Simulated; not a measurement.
# 4-layer GeS: where in the zone the states lie

Four sheets of GeS, cut from the crystal (space group Cmcm), with relaxed atoms (a = 3.862 Å and b = 3.868 Å in the plane). Each panel shows, at one energy, how strongly the states near the upper side of the sheet fill the zone, whose edge is drawn. Calculated with the LDA functional (a plane-wave cutoff of 420 eV and 8 × 8 × 1 k-points). Energies count from the highest filled state on the mesh of k-points.

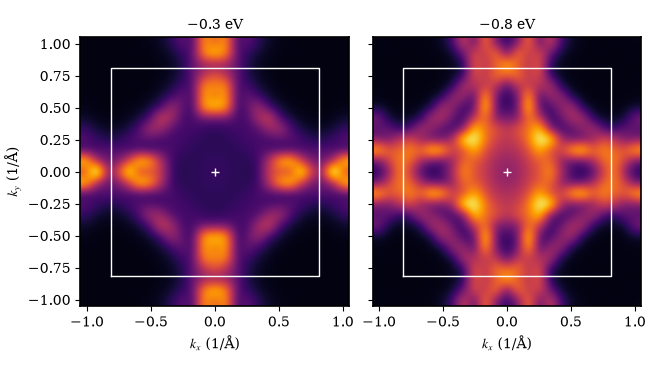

The weight is largest 0.7 1/Å from Γ for −0.3 eV and 0.4 1/Å from Γ for −0.8 eV.

The maps come from a grid 0.08 1/Å apart, with levels 160 meV wide and colours smoothed between the points, so contours are blurred, and faint weight can be the tail of states at nearby energies. Bright means much weight, and each panel has its own colour scale. Whether GeS takes this crystal structure at room conditions isn't tested here. Spin–orbit coupling is left out.

What the underlying runs cost (LDA, GeS, 16 atoms, k-mesh 8×8×1, cutoff 420 eV), all on 4 threads of Intel Xeon at 2.70GHz, shared host:

| run | wall time |
| --- | --- |
| SCF, states at listed k-points and DOS | 63 s |
| SCF and states at listed k-points | 2.3 min |
